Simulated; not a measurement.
# Relaxation around Zn on the Ca site in CaZnC₂O₆

Zn on the Ca site in CaZnC₂O₆, a crystal with space group R3̄: charge state +1, in a supercell of 80 atoms whose total spin moment was set to 1 μB. The atoms were relaxed with PBEsol.

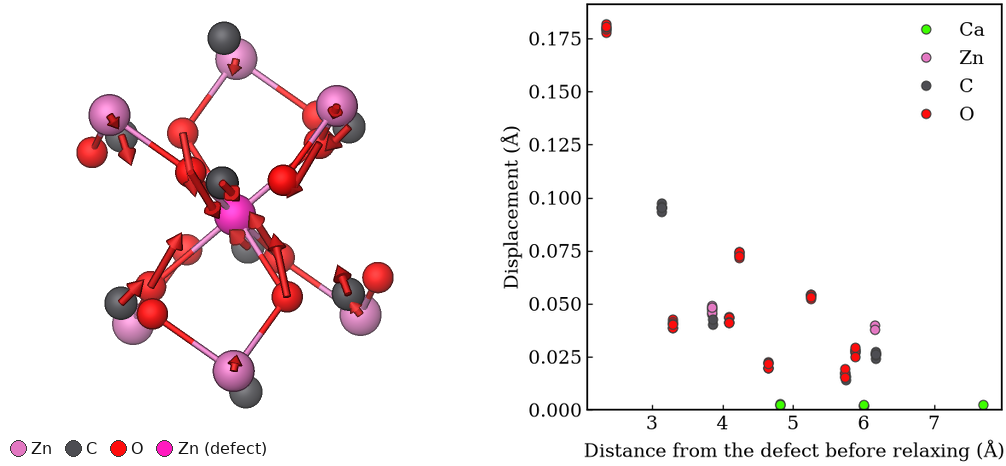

Left: the surroundings of the defect before relaxing, with arrows 8 times as long as the displacements. Right: how far each other atom moves.

The nearest neighbours of the Zn atom are six O. Their distance from it shrinks from 2.35 to 2.19 Å on average. The largest displacement of another atom is 0.18 Å; beyond 4.8 Å, half the shortest distance between a defect and its periodic image, no atom moves by more than 0.06 Å.

The run (relaxation of atoms, PBEsol, spin-polarised, Ca7Zn9C16O48, 80 atoms, charge +1, k-mesh 1×1×1, cutoff 420 eV) took 3.5 min on 4 threads of Arm Neoverse V2, shared host.
